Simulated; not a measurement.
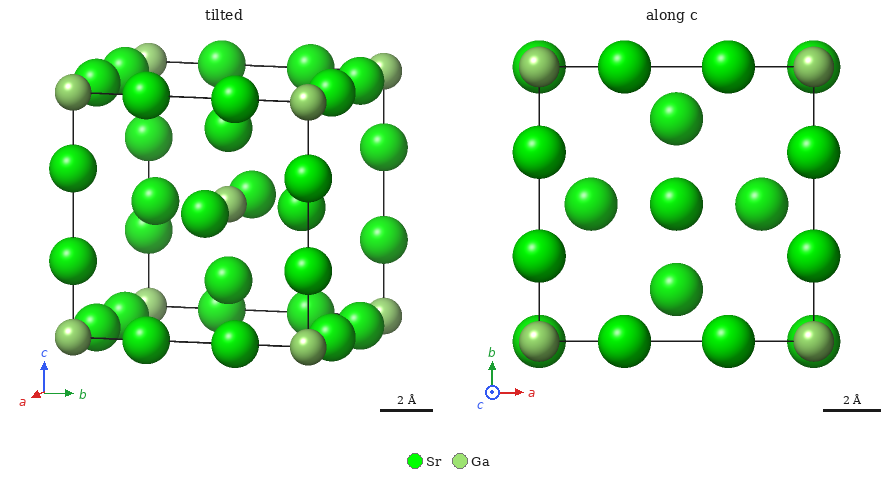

Spheres-only representation of a periodic structure, projected slightly off an axis and along the c axis. The lines enclose the conventional unit cell; boundary atoms appear with their images. Cell: a = 9.65 Å, b = 9.65 Å, c = 9.65 Å, α = 90.00°, β = 90.00°, γ = 90.00°.

The initial geometry was a structure type filled with these elements by a generator (whether the compound takes this form wasn't checked). Earlier steps of the study, as a rule a relaxation of our own, may have changed the cell and positions, so they can lie some per cent off the listed ones. The program was used for an electronic-structure calculation on it.

Question: In words:

Answer: Formula: Sr6Ga. The atoms follow space group Im-3m (No. 229); the Bravais lattice is body-centred cubic. Cell content 12 Sr, 2 Ga; Z = 2. Each Sr has one Ga at about 3.0 Å. About every Ga there are six Sr in an octahedral arrangement at about 3.0 Å.

Method used: DFT PBE, scalar-relativistic, plane waves, PAW. It ran with a 420 eV plane-wave basis, k-points about 0.15 Å⁻¹ apart, Gaussian smearing of 0.1 eV, no spin polarisation.

Question: Is the electronic structure metallic or gapped?

Answer: A metal: bands cross the Fermi level.

Question: What net charge does each kind of atom have (Bader)?

Answer: Sr +0.45 e; Ga -2.71 e.

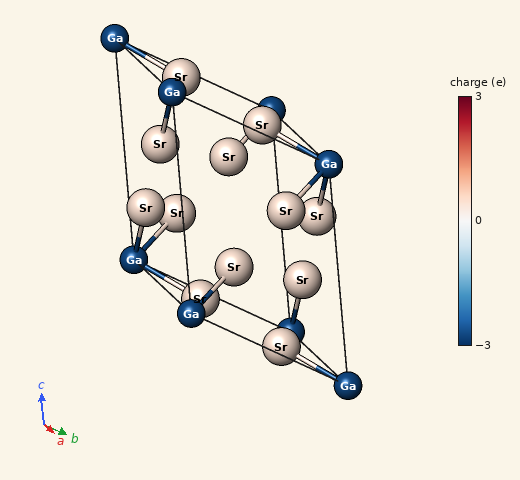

The atoms coloured by those charges. The run's cell of 7 atoms is drawn, so axes and origin can differ from the first picture.

Question: Do the forces and the stress vanish for this geometry?

Answer: Yes. All forces vanish to within 0.01 eV/Å. The pressure is 0.0 GPa, close to zero.

The PBE single point behind this (7 atoms in its input) took 1.7 min on one thread of Intel Xeon Platinum 8581C (Emerald Rapids), with a peak memory of 1.4 GiB. Command: `dft run input.yaml --threads 1 --pin off --max-ram 2560MiB --backend cpu --events-out ev --progress --plain --runs-dir out`. The host was shared, so the time is rough. The program was a development build.
